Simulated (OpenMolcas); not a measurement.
**Rh³⁺ among point charges: CASSCF and CASPT2 levels and susceptibility**

Aim: the splitting of the states of Rh³⁺ in the field of 5 point charges, its lowest levels with spin-orbit coupling and its magnetic susceptibility.

The numbers are computed with OpenMolcas 26.06 (state-averaged CASSCF and CASPT2, spin-orbit coupling by RASSI with atomic mean-field integrals), except any that are marked as measured or tabulated.

## 1. Starting point

- Species: Rh³⁺ (rhodium, Z = 45, 42 electrons)
- Basis: ANO-RCC-VTZP [7s6p4d2f1g], 68 functions
- Scalar Hamiltonian: DKH2, point nucleus
- Inactive shells: 1s 2s 2p 3s 3p 3d 4s 4p
- Active space: 6 electrons in 5 orbitals (4d)
- Some configurations of this space: 4d6
- Orbitals: optimised for each spin and parity, averaged over all roots

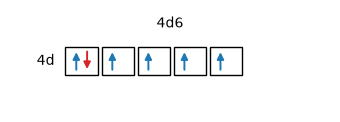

The shells outside the core, filled by Hund's rule for the drawing.

The ion sits among 5 point charges of -1.6 e arranged as a square pyramid (C4v), 1.78 Å from the ion, with the axial distance 1.922 Å.

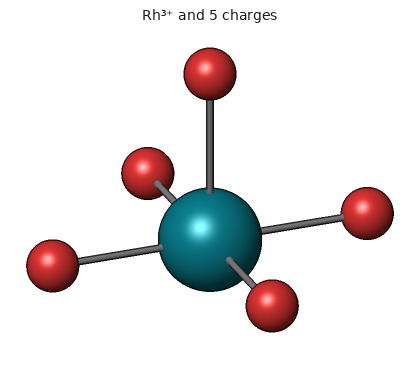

The ion and the point charges (red).

The work runs as a chain of OpenMolcas steps in one folder; each step below is one input file. Labels, J, g values, rates, χT and fits are worked out afterwards by a script from the matrices that RASSI stores.

## 2. One- and two-electron integrals

Contents of a.inp:

```
&GATEWAY
Coord
1

Rh 0.0 0.0 0.0
Basis=ANO-RCC-VTZP
Group=NoSym
NoMove
AngMom=0.0 0.0 0.0
AMFI
XField
5 Angstrom 0
1.780000 0.000000 0.000000 -1.600000
0.000000 1.780000 0.000000 -1.600000
-1.780000 0.000000 0.000000 -1.600000
0.000000 -1.780000 0.000000 -1.600000
0.000000 0.000000 1.922400 -1.600000
&SEWARD
```

On the command line:

```sh
$ OMP_NUM_THREADS=1 MOLCAS_MEM=1689 MOLCAS_PROJECT=a pymolcas a.inp > a.log
```

Log:

```text
Basis set label: RH.ANO-RCC...7S6P4D2F1G.

      Electronic valence basis set:
      ------------------
      Associated Effective Charge  45.000000 au
      Associated Actual Charge     45.000000 au
      Nuclear Model: Point charge

      Shell  nPrim  nBasis  Cartesian Spherical Contaminant
         s      21       7        X
         p      18       6        X
         d      13       4                 X
         f       6       2                 X
         g       4       1                 X
                  Relativistic Douglas-Kroll-Hess integrals:
                    - DKH order of Hamiltonian: 2
                    - DKH order of Properties : 0
                  Atomic mean-field integrals
```

## 3. Reference wave functions, quintets, 5 roots

Contents of a.inp:

```
&RASSCF
FileOrb=start.orb
Symmetry=1
Spin=5
nActEl=6 0 0
Inactive=18
Ras2=5
CIRoot=5 5 1
SDav=5
CIMx=300
Iter=120 100
PrWF=0.3
OrbListing=Nothing
MaxOrb=0
>>> COPY $Project.JobIph JOB001
```

start.orb holds the contracted functions of the basis, ordered by shell, or the orbitals of the step before.

Log, cut to the lines that bear on the results:

```text
[...]
      Number of active orbitals                  5
[...]
      Spin quantum number                      2.0
[...]
      Active orbitals                            5
[...]
      Number of CSFs                             5
      Number of root(s) required                 5
[...]
      Convergence after 12 iterations
[...]
      Natural orbitals and occupation numbers for root  1
      sym 1:   2.000000   1.000000   1.000000   1.000000   1.000000
      Natural orbitals and occupation numbers for root  2
      sym 1:   1.000000   2.000000   1.000000   1.000000   1.000000
      Natural orbitals and occupation numbers for root  3
      sym 1:   1.000000   1.000000   1.000000   2.000000   1.000000
::    RASSCF root number  1 Total energy:  -4785.68727533
::    RASSCF root number  2 Total energy:  -4785.67889413
::    RASSCF root number  3 Total energy:  -4785.67889413
::    RASSCF root number  4 Total energy:  -4785.64285174
::    RASSCF root number  5 Total energy:  -4785.59326169
```

## 4. Reference wave functions, triplets, 45 roots

Contents of a.inp:

```
&RASSCF
FileOrb=start.orb
Symmetry=1
Spin=3
nActEl=6 0 0
Inactive=18
Ras2=5
CIRoot=45 45 1
SDav=45
CIMx=300
Iter=120 100
PrWF=0.3
OrbListing=Nothing
MaxOrb=0
>>> COPY $Project.JobIph JOB002
```

Log, cut to the lines that bear on the results:

```text
[...]
      Number of active orbitals                  5
[...]
      Spin quantum number                      1.0
[...]
      Active orbitals                            5
[...]
      Number of CSFs                            45
      Number of root(s) required                45
[...]
      Convergence after  9 iterations
[...]
      Natural orbitals and occupation numbers for root  1
      sym 1:   1.056280   1.912772   1.912772   1.005272   0.112905
      Natural orbitals and occupation numbers for root  2
      sym 1:   1.966129   1.000470   1.013878   1.952751   0.066772
      Natural orbitals and occupation numbers for root  3
      sym 1:   1.013878   1.952751   1.966129   1.000470   0.066772
::    RASSCF root number  1 Total energy:  -4785.63575613
::    RASSCF root number  2 Total energy:  -4785.63136682
::    RASSCF root number  3 Total energy:  -4785.63136682
[...]
::    RASSCF root number 27 Total energy:  -4785.52127078
::    RASSCF root number 28 Total energy:  -4785.51787936
::    RASSCF root number 29 Total energy:  -4785.51787936
::    RASSCF root number 30 Total energy:  -4785.51262357
```

## 5. CASSCF: singlets, 50 roots

Contents of a.inp:

```
&RASSCF
FileOrb=start.orb
Symmetry=1
Spin=1
nActEl=6 0 0
Inactive=18
Ras2=5
CIRoot=50 50 1
SDav=50
CIMx=300
Iter=120 100
PrWF=0.3
OrbListing=Nothing
MaxOrb=0
>>> COPY $Project.JobIph JOB003
```

On the command line:

```sh
$ OMP_NUM_THREADS=1 MOLCAS_MEM=1689 MOLCAS_PROJECT=a pymolcas a.inp > a.log
```

Log, cut to the lines that bear on the results:

```text
[...]
      Number of active orbitals                  5
[...]
      Spin quantum number                      0.0
[...]
      Active orbitals                            5
[...]
      Number of CSFs                            50
      Number of root(s) required                50
[...]
      Convergence after  8 iterations
[...]
      Natural orbitals and occupation numbers for root  1
      sym 1:   1.252274   1.703239   1.703240   1.247846   0.093402
      Natural orbitals and occupation numbers for root  2
      sym 1:   1.874968   0.319985   1.857297   1.874968   0.072782
      Natural orbitals and occupation numbers for root  3
      sym 1:   0.979884   1.906616   1.922251   1.070829   0.120420
::    RASSCF root number  1 Total energy:  -4785.58535972
::    RASSCF root number  2 Total energy:  -4785.58393406
::    RASSCF root number  3 Total energy:  -4785.58334787
[...]
::    RASSCF root number 27 Total energy:  -4785.48325095
::    RASSCF root number 28 Total energy:  -4785.48171410
::    RASSCF root number 29 Total energy:  -4785.48171410
::    RASSCF root number 30 Total energy:  -4785.46137427
```

## 6. State interaction with spin-orbit coupling

Contents of a.inp:

```
&RASSI
NrOfJobIphs=3 5 45 50
1 2 3 4 5
1 2 3 4 5 6 7 8 9 10 11 12 13 14 15 16 17 18 19 20 21 22 23 24 25 26 27
28 29 30 31 32 33 34 35 36 37 38 39 40 41 42 43 44 45
1 2 3 4 5 6 7 8 9 10 11 12 13 14 15 16 17 18 19 20 21 22 23 24 25 26 27
28 29 30 31 32 33 34 35 36 37 38 39 40 41 42 43 44 45 46 47 48 49 50
IphNames
JOB001
JOB002
JOB003
EJob
SpinOrbit
DIPRint=1.0
SOCoupling=1000.0
Subsets=2
Property=9
'ANGMOM' 1 'ANGMOM' 2 'ANGMOM' 3 'MLTPL  1' 1 'MLTPL  1' 2 'MLTPL  1' 3
'AMFI' 1 'AMFI' 2 'AMFI' 3
SOProperty=3
'ANGMOM' 1 'ANGMOM' 2 'ANGMOM' 3
```

On the command line:

```sh
$ OMP_NUM_THREADS=1 MOLCAS_MEM=1689 MOLCAS_PROJECT=a pymolcas a.inp > a.log
```

Log:

```text
SPIN-FREE ENERGIES:
  (Shifted by EMIN (a.u.) =      -4785.6872753281)

 SF State       Relative EMIN(au)   Rel lowest level(eV)    D:o, cm**(-1)      L_eff

     1             0.0000000000        0.0000000000              0.0000         1.9
     2             0.0083811993        0.2280640517           1839.4606         1.9
     3             0.0083811993        0.2280640517           1839.4606         1.9
     4             0.0444235887        1.2088274304           9749.8508         2.0
     6             0.0515192027        1.4019089238          11307.1580         3.7
     7             0.0559085112        1.5213480930          12270.4999         3.9
     8             0.0559085112        1.5213480930          12270.4999         3.9
     9             0.0622746497        1.6945795472          13667.7058         4.0
    10             0.0775478552        2.1101846392          17019.7869         4.0
    11             0.0775478584        2.1101847262          17019.7876         4.0
    12             0.0910558221        2.4777551447          19984.4430         3.8
     5             0.0940136403        2.5582414786          20633.6090         2.0
    13             0.0949147059        2.5827607225          20831.3701         4.7
    14             0.0960599086        2.6139232763          21082.7130         3.5
    15             0.0960599086        2.6139232763          21082.7130         3.5
    16             0.1013193044        2.7570387274          22237.0170         4.2
    17             0.1013193053        2.7570387504          22237.0172         4.2
    51             0.1019156064        2.7732649300          22367.8901         3.5
    18             0.1029881563        2.8024505004          22603.2876         4.2
    52             0.1033412658        2.8120590984          22680.7862         4.7
    53             0.1039274560        2.8280101476          22809.4401         4.9
    54             0.1039274566        2.8280101632          22809.4402         4.9
    19             0.1072573900        2.9186222679          23540.2761         4.0
    55             0.1077625642        2.9323687578          23651.1491         5.0
    20             0.1083777400        2.9491085438          23786.1645         3.6
    21             0.1092714114        2.9734265819          23982.3027         3.6
    22             0.1092714120        2.9734265971          23982.3029         3.6
    56             0.1149431375        3.1277621115          25227.1027         5.6
    23             0.1186525182        3.2286995016          26041.2177         3.6
    57             0.1250188623        3.4019365506          27438.4687         4.7
    58             0.1250188670        3.4019366793          27438.4698         4.7
    25             0.1289237893        3.5081950260          28295.5011         2.2
    24             0.1289237893        3.5081950260          28295.5011         2.2
    59             0.1293725240        3.5204057207          28393.9870         4.6
    26             0.1317219914        3.5843379839          28909.6355         2.6
    60             0.1398085528        3.8043845312          30684.4306         5.5
    61             0.1398085574        3.8043846547          30684.4316         5.5
    62             0.1405347935        3.8241465479          30843.8220         5.0
    63             0.1411719826        3.8414853459          30983.6688         5.5
    27             0.1440307114        3.9192753191          31611.0873         3.8
Eigenvalues of complex Hamiltonian:
   -----------------------------------
  (Shifted by EMIN (a.u.) =      -4785.6872753281)

 SO State       Relative EMIN(au)   Rel lowest level(eV)    D:o, cm**(-1)     J-value

     1            -0.0048198368        0.0000000000              0.0000         3.7
     2            -0.0043648312        0.0123813321             99.8622         3.6
     3            -0.0043648312        0.0123813324             99.8622         3.6
     4            -0.0029134277        0.0518760336            418.4084         3.0
     5            -0.0028452000        0.0537326023            433.3827         3.0
     6             0.0037429606        0.2330055872           1879.3168         2.2
     7             0.0037429606        0.2330055872           1879.3168         2.2
     8             0.0063773025        0.3046896824           2457.4880         2.0
     9             0.0065359037        0.3090054391           2492.2969         2.1
    10             0.0079336800        0.3470408709           2799.0734         2.5
    11             0.0079336801        0.3470408721           2799.0734         2.5
    12             0.0086123337        0.3655079787           2948.0207         2.7
    13             0.0110397287        0.4315607624           3480.7723         1.6
    14             0.0115922958        0.4465968783           3602.0467         1.5
    15             0.0115922958        0.4465968785           3602.0467         1.5
    16             0.0410098923        1.2470904592          10058.4629         1.7
    17             0.0413911302        1.2574644706          10142.1349         1.6
    18             0.0423992323        1.2848963265          10363.3878         2.3
    19             0.0423992325        1.2848963316          10363.3878         2.3
    20             0.0429074033        1.2987243638          10474.9184         2.2
    21             0.0450828294        1.3579207232          10952.3693         3.9
    22             0.0467370403        1.4029340959          11315.4266         3.6
    23             0.0467370404        1.4029340978          11315.4266         3.6
    24             0.0507563909        1.5123061961          12197.5721         3.5
    25             0.0545795050        1.6163384303          13036.6486         2.6
    26             0.0561075163        1.6579177376          13372.0084         3.0
    27             0.0561075164        1.6579177391          13372.0084         3.0
    28             0.0564804307        1.6680652559          13453.8536         3.1
    29             0.0581359987        1.7131155554          13817.2088         2.3
    30             0.0650757573        1.9019560061          15340.3097         2.3
    31             0.0650757574        1.9019560083          15340.3098         2.3
    32             0.0664157314        1.9384185609          15634.4001         2.3
    33             0.0713099225        2.0715962836          16708.5508         2.7
    34             0.0757935083        2.1936008679          17692.5842         2.5
    35             0.0762748943        2.2067000494          17798.2362         2.9
    36             0.0762748969        2.2067001211          17798.2368         2.9
    37             0.0781959079        2.2589734912          18219.8499         2.2
    38             0.0784321664        2.2654024127          18271.7027         2.8
    39             0.0874045626        2.5095537531          20240.9161         4.0
    40             0.0881965318        2.5311043321          20414.7332         3.8
    41             0.0881965317        2.5311043305          20414.7332         3.8
Weights of the five most important spin-orbit-free states for each spin-orbit state.

 SO State  Total energy (au)           Spin-free states, spin, and weights
 -------------------------------------------------------------------------------------------------------
    1        -0.004820       1 2.0  0.7937    3 2.0  0.0917    2 2.0  0.0917    9 1.0  0.0102    7 1.0  0.0026
    2        -0.004365       1 2.0  0.7918    3 2.0  0.1002    2 2.0  0.0869    9 1.0  0.0076    7 1.0  0.0053
    3        -0.004365       1 2.0  0.7918    2 2.0  0.1002    3 2.0  0.0869    9 1.0  0.0076    8 1.0  0.0053
    4        -0.002913       1 2.0  0.7937    2 2.0  0.0946    3 2.0  0.0946    7 1.0  0.0032    8 1.0  0.0032
    5        -0.002845       1 2.0  0.8036    3 2.0  0.0911    2 2.0  0.0911    7 1.0  0.0023    8 1.0  0.0023
    6         0.003743       3 2.0  0.4890    2 2.0  0.4890    6 1.0  0.0090    4 2.0  0.0038   20 1.0  0.0031
    7         0.003743       2 2.0  0.4890    3 2.0  0.4890    6 1.0  0.0090    4 2.0  0.0038   20 1.0  0.0031
    8         0.006377       3 2.0  0.3856    2 2.0  0.3856    1 2.0  0.1958    6 1.0  0.0111    8 1.0  0.0044
    9         0.006536       3 2.0  0.3938    2 2.0  0.3938    1 2.0  0.1856    4 2.0  0.0072   20 1.0  0.0030
   10         0.007934       3 2.0  0.4553    2 2.0  0.4299    1 2.0  0.0910    8 1.0  0.0084    4 2.0  0.0030
   11         0.007934       2 2.0  0.4553    3 2.0  0.4299    1 2.0  0.0910    7 1.0  0.0084    4 2.0  0.0030
   12         0.008612       2 2.0  0.4916    3 2.0  0.4916    8 1.0  0.0044    7 1.0  0.0044    4 2.0  0.0020
```

These steps took 32 s in all on 1 thread of Arm Neoverse V1, shared host.

Spin-free states:

| state | degeneracy | E (cm-1) | free-ion L (%) |
| --- | --- | --- | --- |
| quintet | 1 | 0 | D (100) |
| quintet | 2 | 1839 | D (100) |
| quintet | 1 | 9750 | D (100) |
| triplet | 1 | 11307 | G (39) |
| triplet | 2 | 12270 | H (44) |
| triplet | 1 | 13668 | H (46) |
| triplet | 2 | 17020 | H (53) |
| triplet | 1 | 19984 | G (44) |
| quintet | 1 | 20634 | D (100) |
| triplet | 1 | 20831 | H (76) |
| triplet | 2 | 21083 | G (38) |
| triplet | 2 | 22237 | H (63) |
| singlet | 1 | 22368 | D (49) |
| triplet | 1 | 22603 | H (63) |
| singlet | 1 | 22681 | G (53) |
| singlet | 2 | 22809 | I (50) |
| triplet | 1 | 23540 | H (52) |
| singlet | 1 | 23651 | I (54) |
| triplet | 1 | 23786 | F (53) |
| triplet | 2 | 23982 | F (52) |
| singlet | 1 | 25227 | I (83) |
| triplet | 1 | 26041 | G (81) |
| singlet | 2 | 27438 | I (45) |
| triplet | 2 | 28296 | P (60) |

With spin-orbit coupling:

| E (cm-1) | Degeneracy | 2S+1 | g |
| --- | --- | --- | --- |
| 0.0 | 1 | 5 |  |
| 99.9 | 2 | 5 | 0.00 0.00 3.78 |
| 418.4 | 1 | 5 |  |
| 433.4 | 1 | 5 |  |
| 1879 | 2 | 5 | 0.00 0.00 9.94 |
| 2457 | 1 | 5 |  |
| 2492 | 1 | 5 |  |
| 2799 | 2 | 5 | 0.00 0.00 2.61 |
| 2948 | 1 | 5 |  |
| 3481 | 1 | 5 |  |
| 3602 | 2 | 5 | 0.00 0.00 5.56 |
| 10058 | 1 | 5 |  |
| 10142 | 1 | 5 |  |
| 10363 | 2 | 5 | 0.00 0.00 3.92 |
| 10475 | 1 | 5 |  |
| 10952 | 1 | 3 |  |
| 11315 | 2 | 3 | 0.00 0.00 2.21 |
| 12198 | 1 | 3 |  |
| 13037 | 1 | 3 |  |
| 13372 | 2 | 3 | 0.00 0.00 1.01 |
| 13454 | 1 | 3 |  |
| 13817 | 1 | 3 |  |
| 15340 | 2 | 3 | 0.00 0.00 2.46 |
| 15634 | 1 | 3 |  |

The table of states holds 24 of 76 computed; the rest, higher up, is left out. Principal g values are given for doublets only; a zero marks a field direction without first-order Zeeman splitting.

Powder χT (cm³ K/mol): 0.14 at 2 K, 0.34 at 5 K, 0.68 at 10 K, 1.36 at 20 K, 2.98 at 50 K, 3.92 at 100 K, 4.23 at 150 K, 4.37 at 200 K, 4.46 at 250 K, 4.52 at 300 K.

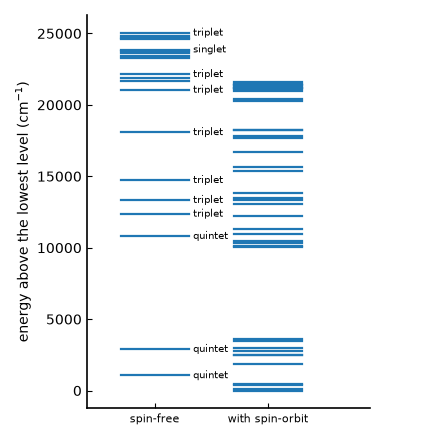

The states in the field without (left) and with (right) spin-orbit coupling.

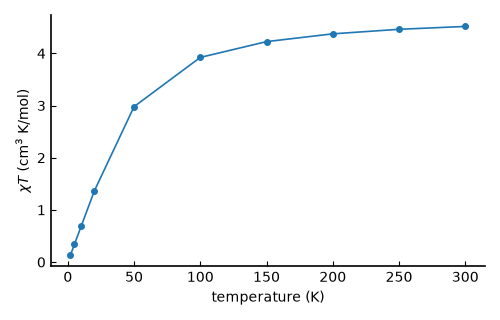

χT against temperature.

Orbitals of the lowest block (energies include the constant potential of the surroundings):

| shell | space | energy (hartree) | mean occupation | ⟨r²⟩ (bohr²) |
| --- | --- | --- | --- | --- |
| 1s | inactive | -856.5431 | 2.000 | 0.00140 |
| 2s | inactive | -126.4378 | 2.000 | 0.0236 |
| 2p | inactive | -113.0458 | 6.000 | 0.0187 |
| 3s | inactive | -23.1446 | 2.000 | 0.172 |
| 3p | inactive | -18.6134 | 6.000 | 0.175 |
| 3d | inactive | -11.3490 | 10.000 | 0.163 |
| 4s | inactive | -2.7600 | 2.000 | 1.08 |
| 4p | inactive | -1.3586 | 6.000 | 1.30 |
| 4d | RAS2 |  | 6.000 | 2.44 |

[end of part 1 of 2]
